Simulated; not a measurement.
## Geometry relaxation, with input and output: Ti$_{4}$NO$_{8}$ (part 4 of 4)

Continued. System: Ti$_{4}$NO$_{8}$ (slab, 26 atoms in the cell). Method: DFT PBEsol, scalar-relativistic, plane waves, PAW, no spin polarisation; cutoff 420 eV, 2×2×1 k-mesh, Fermi–Dirac smearing of 0.02 eV. The structure derives from an entry of the Crystallography Open Database. The input holds or restrains some coordinates. It belongs to a series of runs on one base structure; here: end point A relaxed.

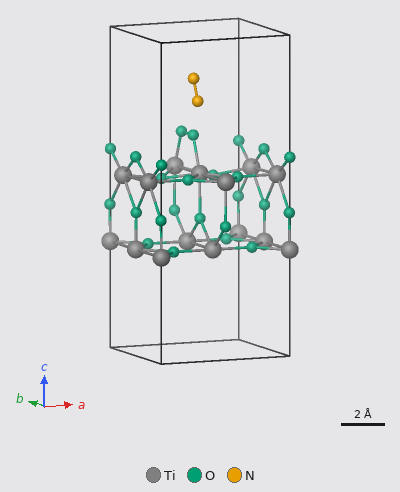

The geometry at step 44 of the log (ball-and-stick view of the cell of the calculation, with the vacuum cut short, seen slightly off an axis).

**Trajectory as extended XYZ, continued**
```
26
Lattice="6.5205 0.0000 0.0000 0.0000 5.9464 0.0000 0.0000 0.0000 18.2510" Properties=species:S:1:pos:R:3:forces:R:3 step=29 energy=-29542.31468 accepted=F
Ti    0.0000    0.0000    1.0000   -0.0004   0.1177   3.6235
Ti    3.2603    1.4866    1.0000    0.0010   0.0033   3.7804
O    -0.0003    0.0425    2.7370    0.0013   0.0005  -0.0033
O     1.2695    1.4866    1.0000    1.2978  -0.0002  -2.4578
O     3.2603    0.0000    2.2695    0.0020   0.2106  -2.8787
O     5.2510    1.4866    1.0000   -1.2987  -0.0001  -2.4590
Ti    3.2595   -0.0363    4.3691   -0.0010   0.0000   0.0038
Ti   -0.0031    1.4873    4.3622   -0.0002  -0.0019   0.0014
O     3.2549   -0.7987    6.0864    0.0014  -0.0241   0.0031
O     4.5142    1.4874    4.3494    0.0040   0.0010   0.0000
O     6.5217   -0.0176    5.3547    0.0030   0.0060   0.0035
O     2.0085    1.4873    4.3515   -0.0075   0.0004  -0.0003
Ti    0.0000    2.9732    1.0000   -0.0004  -0.1169   3.6224
Ti    3.2603    4.4598    1.0000   -0.0006  -0.0033   4.1784
O    -0.0003    2.9312    2.7369    0.0010  -0.0019  -0.0014
O     1.2695    4.4598    1.0000    1.2168   0.0009  -2.2658
O     3.2603    2.9732    2.2695    0.0024  -0.2090  -2.8761
O     5.2510    4.4598    1.0000   -1.2172   0.0008  -2.2661
Ti    3.2583    3.0113    4.3708    0.0006   0.0041  -0.0113
Ti   -0.0006    4.4605    4.3000    0.0013   0.0002  -0.0031
O     3.2547    3.7763    6.0866    0.0022   0.0086   0.0088
O     4.5736    4.4604    4.0367    0.0047  -0.0022  -0.0048
O     6.5218    2.9918    5.3548    0.0024  -0.0039   0.0045
O     1.9481    4.4602    4.0320   -0.0117  -0.0001   0.0004
N     2.1451    1.5775    9.1883    1.6343  -0.2728  -2.0916
N     2.8260    1.4663    8.3059   -1.6384   0.2823   2.0892
26
Lattice="6.5205 0.0000 0.0000 0.0000 5.9464 0.0000 0.0000 0.0000 18.2510" Properties=species:S:1:pos:R:3:forces:R:3 step=32 energy=-29542.34225
Ti    0.0000    0.0000    1.0000    0.0014   0.1179   3.6143
Ti    3.2603    1.4866    1.0000   -0.0002  -0.0010   3.7772
O     0.0002    0.0426    2.7364   -0.0015  -0.0028   0.0068
O     1.2695    1.4866    1.0000    1.3012   0.0005  -2.4599
O     3.2603    0.0000    2.2695    0.0039   0.2082  -2.8862
O     5.2510    1.4866    1.0000   -1.3016   0.0005  -2.4588
Ti    3.2610   -0.0374    4.3671   -0.0264   0.0184   0.0362
Ti   -0.0025    1.4870    4.3622    0.0209   0.0006  -0.0110
O     3.2576   -0.8014    6.0851    0.0010  -0.0079  -0.0106
O     4.5144    1.4870    4.3483    0.0217  -0.0022  -0.0029
O     6.5233   -0.0172    5.3545   -0.0041  -0.0131   0.0051
O     2.0095    1.4869    4.3485   -0.0104  -0.0007   0.0027
Ti    0.0000    2.9732    1.0000    0.0014  -0.1172   3.6150
Ti    3.2603    4.4598    1.0000   -0.0009   0.0012   4.1688
O     0.0002    2.9310    2.7365   -0.0015   0.0016   0.0059
O     1.2695    4.4598    1.0000    1.2196   0.0000  -2.2672
O     3.2603    2.9732    2.2695    0.0035  -0.2072  -2.8891
O     5.2510    4.4598    1.0000   -1.2197   0.0000  -2.2659
Ti    3.2613    3.0113    4.3668   -0.0273  -0.0243   0.0317
Ti    0.0000    4.4602    4.2997    0.0223   0.0000   0.0028
O     3.2571    3.7738    6.0850    0.0046   0.0152  -0.0082
O     4.5745    4.4600    4.0342    0.0169   0.0001  -0.0050
O     6.5235    2.9911    5.3545   -0.0045   0.0120   0.0052
O     1.9486    4.4601    4.0317   -0.0161   0.0010  -0.0035
N     2.1143    1.5313    9.1633    0.1125  -0.0045  -0.1133
N     2.8022    1.5039    8.3041   -0.1163   0.0039   0.1095
26
Lattice="6.5205 0.0000 0.0000 0.0000 5.9464 0.0000 0.0000 0.0000 18.2510" Properties=species:S:1:pos:R:3:forces:R:3 step=35 energy=-29542.34380
Ti    0.0000    0.0000    1.0000    0.0015   0.1174   3.6272
Ti    3.2603    1.4866    1.0000    0.0004  -0.0001   3.7792
O     0.0005    0.0423    2.7370    0.0005   0.0024  -0.0044
O     1.2695    1.4866    1.0000    1.2991  -0.0001  -2.4598
O     3.2603    0.0000    2.2695    0.0002   0.2106  -2.8749
O     5.2510    1.4866    1.0000   -1.2986  -0.0001  -2.4578
Ti    3.2598   -0.0368    4.3702    0.0053  -0.0082  -0.0126
Ti   -0.0016    1.4867    4.3626   -0.0030  -0.0005   0.0083
O     3.2586   -0.8010    6.0861    0.0001   0.0033   0.0070
O     4.5157    1.4865    4.3486   -0.0124   0.0013   0.0021
O     6.5224   -0.0182    5.3555    0.0008   0.0103  -0.0025
O     2.0089    1.4866    4.3526    0.0052   0.0007  -0.0036
Ti    0.0000    2.9732    1.0000    0.0015  -0.1176   3.6269
Ti    3.2603    4.4598    1.0000   -0.0009   0.0002   4.1800
O     0.0005    2.9308    2.7370    0.0004  -0.0017  -0.0038
O     1.2695    4.4598    1.0000    1.2178  -0.0001  -2.2669
O     3.2603    2.9732    2.2695    0.0003  -0.2107  -2.8744
O     5.2510    4.4598    1.0000   -1.2168  -0.0001  -2.2650
Ti    3.2601    3.0102    4.3700    0.0052   0.0099  -0.0091
Ti    0.0002    4.4599    4.3003   -0.0034  -0.0001  -0.0006
O     3.2588    3.7748    6.0861   -0.0006  -0.0057   0.0054
O     4.5747    4.4598    4.0346   -0.0109   0.0001   0.0036
O     6.5224    2.9914    5.3556    0.0006  -0.0102  -0.0026
O     1.9477    4.4597    4.0330    0.0120   0.0000   0.0033
N     2.1390    1.5298    9.1855    0.1570  -0.0063  -0.1990
N     2.7656    1.5044    8.2797   -0.1613   0.0055   0.1938
26
Lattice="6.5205 0.0000 0.0000 0.0000 5.9464 0.0000 0.0000 0.0000 18.2510" Properties=species:S:1:pos:R:3:forces:R:3 step=38 energy=-29542.34943
Ti    0.0000    0.0000    1.0000   -0.0002   0.1105   3.6285
Ti    3.2603    1.4866    1.0000   -0.0004   0.0009   3.7806
O     0.0000    0.0390    2.7372    0.0002   0.0244  -0.0119
O     1.2695    1.4866    1.0000    1.2959  -0.0007  -2.4541
O     3.2603    0.0000    2.2695   -0.0012   0.2110  -2.8799
O     5.2510    1.4866    1.0000   -1.2955  -0.0007  -2.4540
Ti    3.2617   -0.0354    4.3690   -0.0026   0.0014   0.0084
Ti    0.0031    1.4902    4.3649   -0.0103   0.0003  -0.0232
O     3.2631   -0.7992    6.0861    0.0017   0.0016  -0.0019
O     4.5126    1.4882    4.3495   -0.0028  -0.0009  -0.0001
O     6.5180   -0.0155    5.3552    0.0095  -0.0210  -0.0037
O     2.0059    1.4882    4.3478    0.0042  -0.0007   0.0046
Ti    0.0000    2.9732    1.0000   -0.0002  -0.1166   3.6295
Ti    3.2603    4.4598    1.0000    0.0003  -0.0003   4.1764
O     0.0001    2.9315    2.7373    0.0001  -0.0029  -0.0078
O     1.2695    4.4598    1.0000    1.2183  -0.0021  -2.2695
O     3.2603    2.9732    2.2695   -0.0013  -0.2071  -2.8801
O     5.2510    4.4598    1.0000   -1.2184  -0.0021  -2.2696
Ti    3.2618    3.0117    4.3696   -0.0028   0.0013   0.0063
Ti    0.0002    4.4630    4.2972    0.0050   0.0022   0.0372
O     3.2630    3.7764    6.0865    0.0029  -0.0026  -0.0012
O     4.5727    4.4609    4.0322    0.0026   0.0007   0.0028
O     6.5182    2.9945    5.3559    0.0089   0.0035  -0.0070
O     1.9472    4.4610    4.0353   -0.0100   0.0010  -0.0006
N     2.2150    1.5276    9.2204   -0.0061   0.0005   0.0445
N     2.5624    1.5058    8.1774    0.0019  -0.0018  -0.0544
26
Lattice="6.5205 0.0000 0.0000 0.0000 5.9464 0.0000 0.0000 0.0000 18.2510" Properties=species:S:1:pos:R:3:forces:R:3 step=41 energy=-29542.35063
Ti    0.0000    0.0000    1.0000    0.0004   0.1194   3.6109
Ti    3.2603    1.4866    1.0000   -0.0006  -0.0033   3.7825
O     0.0002    0.0432    2.7363   -0.0016  -0.0054   0.0208
O     1.2695    1.4866    1.0000    1.2998   0.0028  -2.4601
O     3.2603    0.0000    2.2695    0.0016   0.2087  -2.8671
O     5.2510    1.4866    1.0000   -1.2993   0.0027  -2.4593
Ti    3.2619   -0.0346    4.3723   -0.0068  -0.0075  -0.0180
Ti    0.0039    1.4897    4.3637   -0.0024  -0.0042  -0.0216
O     3.2643   -0.7993    6.0889   -0.0007   0.0001  -0.0010
O     4.5124    1.4883    4.3510    0.0154  -0.0006   0.0081
O     6.5231   -0.0163    5.3552   -0.0106   0.0110   0.0107
O     2.0066    1.4883    4.3477    0.0062  -0.0003   0.0023
Ti    0.0000    2.9732    1.0000    0.0003  -0.1181   3.6181
Ti    3.2603    4.4598    1.0000    0.0001   0.0043   4.1799
O     0.0001    2.9313    2.7368   -0.0013   0.0005   0.0127
O     1.2695    4.4598    1.0000    1.2176  -0.0007  -2.2663
O     3.2603    2.9732    2.2695    0.0013  -0.2030  -2.8689
O     5.2510    4.4598    1.0000   -1.2177  -0.0006  -2.2657
Ti    3.2621    3.0122    4.3711   -0.0072   0.0046  -0.0055
Ti    0.0013    4.4629    4.2998    0.0063  -0.0084  -0.0068
O     3.2641    3.7762    6.0882    0.0008  -0.0013   0.0029
O     4.5734    4.4615    4.0359    0.0015  -0.0001  -0.0101
O     6.5233    2.9934    5.3555   -0.0114   0.0005   0.0085
O     1.9471    4.4616    4.0368    0.0133   0.0000  -0.0028
N     2.2683    1.5036    9.1532    0.0943  -0.0020  -0.3834
N     2.5196    1.4973    8.0796   -0.0991   0.0007   0.3764
26
Lattice="6.5205 0.0000 0.0000 0.0000 5.9464 0.0000 0.0000 0.0000 18.2510" Properties=species:S:1:pos:R:3:forces:R:3 step=44 energy=-29542.35183
Ti    0.0000    0.0000    1.0000    0.0006   0.1193   3.6317
Ti    3.2603    1.4866    1.0000   -0.0004  -0.0033   3.7829
O     0.0003    0.0430    2.7373    0.0015  -0.0059  -0.0127
O     1.2695    1.4866    1.0000    1.2976   0.0012  -2.4592
O     3.2603    0.0000    2.2695    0.0022   0.2092  -2.8767
O     5.2510    1.4866    1.0000   -1.2968   0.0011  -2.4578
Ti    3.2618   -0.0358    4.3710   -0.0046   0.0058  -0.0062
Ti    0.0025    1.4887    4.3623    0.0017  -0.0045  -0.0005
O     3.2649   -0.8007    6.0873    0.0015  -0.0035   0.0044
O     4.5146    1.4874    4.3507   -0.0039   0.0035  -0.0018
O     6.5220   -0.0161    5.3554    0.0003  -0.0103  -0.0010
O     2.0082    1.4874    4.3475    0.0042   0.0037  -0.0027
Ti    0.0000    2.9732    1.0000    0.0005  -0.1181   3.6296
Ti    3.2603    4.4598    1.0000    0.0004   0.0040   4.1780
O     0.0002    2.9311    2.7373    0.0017   0.0035  -0.0094
O     1.2695    4.4598    1.0000    1.2154   0.0001  -2.2654
O     3.2603    2.9732    2.2695    0.0021  -0.2055  -2.8768
O     5.2510    4.4598    1.0000   -1.2150   0.0002  -2.2646
Ti    3.2621    3.0113    4.3696   -0.0048  -0.0082   0.0062
Ti    0.0011    4.4619    4.2998    0.0028  -0.0005   0.0090
O     3.2649    3.7748    6.0870    0.0015   0.0007   0.0003
O     4.5746    4.4611    4.0341    0.0037  -0.0031  -0.0055
O     6.5221    2.9924    5.3553    0.0000   0.0108   0.0001
O     1.9489    4.4611    4.0356   -0.0068  -0.0030   0.0011
N     2.2841    1.4815    9.1072    0.0113  -0.0015  -0.0480
N     2.4900    1.4773    8.0264   -0.0168   0.0041   0.0449
26
Lattice="6.5205 0.0000 0.0000 0.0000 5.9464 0.0000 0.0000 0.0000 18.2510" Properties=species:S:1:pos:R:3:forces:R:3 step=47 energy=-29542.35211
Ti    0.0000    0.0000    1.0000    0.0014   0.1236   3.6477
Ti    3.2603    1.4866    1.0000   -0.0013   0.0033   3.7821
O     0.0006    0.0444    2.7378   -0.0020  -0.0253  -0.0257
O     1.2695    1.4866    1.0000    1.2987   0.0002  -2.4613
O     3.2603    0.0000    2.2695   -0.0019   0.2052  -2.8801
O     5.2510    1.4866    1.0000   -1.2971   0.0002  -2.4586
Ti    3.2610   -0.0378    4.3692    0.0024   0.0384  -0.0048
Ti    0.0025    1.4856    4.3635    0.0009  -0.0050  -0.0424
O     3.2689   -0.8005    6.0859   -0.0019  -0.0052   0.0167
O     4.5134    1.4856    4.3500   -0.0205   0.0057   0.0007
O     6.5202   -0.0180    5.3553   -0.0015  -0.0452   0.0186
O     2.0060    1.4858    4.3476    0.0274   0.0043  -0.0045
Ti    0.0000    2.9732    1.0000    0.0015  -0.1196   3.6443
Ti    3.2603    4.4598    1.0000    0.0003  -0.0037   4.1781
O     0.0007    2.9308    2.7377   -0.0022   0.0090  -0.0230
O     1.2695    4.4598    1.0000    1.2152   0.0021  -2.2639
O     3.2603    2.9732    2.2695   -0.0019  -0.2075  -2.8764
O     5.2510    4.4598    1.0000   -1.2139   0.0020  -2.2627
Ti    3.2613    3.0101    4.3705    0.0025  -0.0328  -0.0091
Ti   -0.0002    4.4588    4.3004   -0.0025  -0.0061   0.0057
O     3.2693    3.7751    6.0865   -0.0045  -0.0023   0.0119
O     4.5731    4.4592    4.0319    0.0193  -0.0021  -0.0043
O     6.5201    2.9883    5.3554   -0.0015   0.0647   0.0156
O     1.9477    4.4593    4.0375   -0.0121  -0.0039  -0.0014
N     2.2874    1.4782    9.0891   -0.0005   0.0003  -0.0122
N     2.4164    1.4839    7.9968   -0.0042  -0.0001   0.0112
26
Lattice="6.5205 0.0000 0.0000 0.0000 5.9464 0.0000 0.0000 0.0000 18.2510" Properties=species:S:1:pos:R:3:forces:R:3 step=50 energy=-29542.35289
Ti    0.0000    0.0000    1.0000    0.0015   0.1157   3.5946
Ti    3.2603    1.4866    1.0000   -0.0012  -0.0001   3.7781
O     0.0007    0.0417    2.7358   -0.0002   0.0086   0.0382
O     1.2695    1.4866    1.0000    1.3019  -0.0001  -2.4606
O     3.2603    0.0000    2.2695    0.0006   0.2068  -2.8709
O     5.2510    1.4866    1.0000   -1.3002  -0.0002  -2.4574
Ti    3.2617   -0.0370    4.3704    0.0034  -0.0293   0.0020
Ti    0.0041    1.4844    4.3622   -0.0041   0.0074   0.0183
O     3.2696   -0.8020    6.0885   -0.0016   0.0086  -0.0180
O     4.5137    1.4865    4.3510    0.0206  -0.0077   0.0038
O     6.5227   -0.0203    5.3555   -0.0056   0.0425  -0.0051
O     2.0086    1.4865    4.3443   -0.0192  -0.0069   0.0034
Ti    0.0000    2.9732    1.0000    0.0015  -0.1151   3.5982
Ti    3.2603    4.4598    1.0000    0.0006  -0.0002   4.1796
O     0.0007    2.9315    2.7359    0.0000  -0.0090   0.0318
O     1.2695    4.4598    1.0000    1.2209  -0.0001  -2.2689
O     3.2603    2.9732    2.2695    0.0005  -0.2077  -2.8733
O     5.2510    4.4598    1.0000   -1.2195  -0.0001  -2.2674
Ti    3.2617    3.0091    4.3701    0.0031   0.0261  -0.0025
Ti    0.0000    4.4578    4.3000    0.0053   0.0023  -0.0179
O     3.2693    3.7734    6.0876    0.0002  -0.0040  -0.0059
O     4.5752    4.4593    4.0318   -0.0160   0.0036   0.0041
O     6.5227    2.9910    5.3552   -0.0057  -0.0454  -0.0037
O     1.9482    4.4593    4.0378    0.0164   0.0044  -0.0018
N     2.1067    1.4838    9.0212    0.0119   0.0004  -0.1427
N     2.2329    1.4856    7.9276   -0.0152  -0.0006   0.1440
26
Lattice="6.5205 0.0000 0.0000 0.0000 5.9464 0.0000 0.0000 0.0000 18.2510" Properties=species:S:1:pos:R:3:forces:R:3 step=53 energy=-29542.32817 accepted=F
Ti    0.0000    0.0000    1.0000   -0.0019   0.1379   3.9403
Ti    3.2603    1.4866    1.0000   -0.0002   0.0056   3.8089
O    -0.0008    0.0474    2.7507    0.0066  -0.1171  -0.4248
O     1.2695    1.4866    1.0000    1.2694  -0.0041  -2.4522
O     3.2603    0.0000    2.2695    0.0075   0.2082  -2.9550
O     5.2510    1.4866    1.0000   -1.2695  -0.0028  -2.4536
Ti    3.2632   -0.0395    4.3651   -0.0617   0.3328  -0.0548
Ti   -0.0053    1.4956    4.3626    0.0818  -0.0346  -0.1628
O     3.2482   -0.7928    6.0725    0.0398  -0.0945   0.2186
O     4.5224    1.4840    4.3474   -0.2894   0.0876  -0.0341
O     6.5125    0.0051    5.3572    0.0410  -0.5925   0.0272
O     1.9999    1.4846    4.3588    0.2931   0.0735  -0.0812
Ti    0.0000    2.9732    1.0000   -0.0008  -0.1425   3.8943
Ti    3.2603    4.4598    1.0000   -0.0001  -0.0050   4.1755
O    -0.0003    2.9239    2.7486    0.0024   0.1376  -0.3548
O     1.2695    4.4598    1.0000    1.1792   0.0028  -2.2433
O     3.2603    2.9732    2.2695    0.0105  -0.2043  -2.9007
O     5.2510    4.4598    1.0000   -1.1818   0.0016  -2.2433
Ti    3.2639    3.0143    4.3692   -0.0535  -0.2574   0.0035
Ti    0.0072    4.4678    4.3031   -0.0392   0.0193   0.2348
O     3.2577    3.7829    6.0809   -0.0177  -0.0036   0.0706
O     4.5704    4.4640    4.0399    0.1761  -0.0524  -0.0516
O     6.5137    2.9814    5.3595    0.0347   0.5583   0.0107
O     1.9558    4.4637    4.0258   -0.2224  -0.0729   0.0244
N     1.9290    1.4781    8.9715   -0.0819   0.0069   0.3710
N     2.1610    1.4278    7.9003    0.0783   0.0110  -0.3669
26
Lattice="6.5205 0.0000 0.0000 0.0000 5.9464 0.0000 0.0000 0.0000 18.2510" Properties=species:S:1:pos:R:3:forces:R:3 step=56 energy=-29542.35366
Ti    0.0000    0.0000    1.0000    0.0002   0.1171   3.6225
Ti    3.2603    1.4866    1.0000   -0.0011  -0.0006   3.7811
O     0.0002    0.0421    2.7370   -0.0001  -0.0001  -0.0007
O     1.2695    1.4866    1.0000    1.2985   0.0001  -2.4587
O     3.2603    0.0000    2.2695    0.0008   0.2067  -2.8786
O     5.2510    1.4866    1.0000   -1.2975   0.0001  -2.4575
Ti    3.2615   -0.0371    4.3701    0.0009   0.0007  -0.0019
Ti    0.0035    1.4865    4.3623   -0.0013   0.0000   0.0001
O     3.2675   -0.8013    6.0872   -0.0006  -0.0004   0.0000
O     4.5132    1.4865    4.3511    0.0010   0.0000   0.0003
O     6.5209   -0.0180    5.3553    0.0000   0.0004   0.0003
O     2.0069    1.4864    4.3441    0.0014   0.0002   0.0009
Ti    0.0000    2.9732    1.0000    0.0002  -0.1170   3.6222
Ti    3.2603    4.4598    1.0000    0.0009   0.0005   4.1796
O     0.0002    2.9312    2.7369   -0.0002  -0.0004  -0.0004
O     1.2695    4.4598    1.0000    1.2170   0.0000  -2.2664
O     3.2603    2.9732    2.2695    0.0008  -0.2069  -2.8780
O     5.2510    4.4598    1.0000   -1.2165   0.0000  -2.2665
Ti    3.2614    3.0098    4.3699    0.0009  -0.0002  -0.0004
Ti    0.0004    4.4597    4.2998   -0.0015   0.0004   0.0006
O     3.2674    3.7740    6.0870   -0.0003   0.0001   0.0007
O     4.5739    4.4598    4.0323    0.0002  -0.0001   0.0001
O     6.5210    2.9911    5.3552   -0.0005  -0.0009   0.0003
O     1.9479    4.4598    4.0367   -0.0010   0.0002   0.0001
N     1.9234    1.4856    8.9876   -0.0015   0.0000   0.0011
N     2.1387    1.4861    7.9091   -0.0007   0.0000  -0.0010
```

**Summary**

```json
{"quantity": "outcome", "value": "converged under the restraints of the input"}
{"quantity": "electrons treated", "value": "202"}
{"quantity": "free energy", "value": "−29542.3537 eV"}
{"quantity": "Fermi energy", "value": "0.826 eV"}
{"quantity": "final volume", "value": "707.66 Å³"}
{"quantity": "largest force (length of the vector) at the end, held atoms and coordinates included", "value": "4.180 eV/Å"}
{"quantity": "wall time", "value": "13 min (CPU time 26 min)"}
{"quantity": "peak memory", "value": "1.4 GiB"}
```

**Notes**

The k-point mesh may be coarse for a cell of this size, so the results may not be converged.

Hardware used: 2 threads of Arm Neoverse V1. The host was shared with other jobs. The program was a development build.
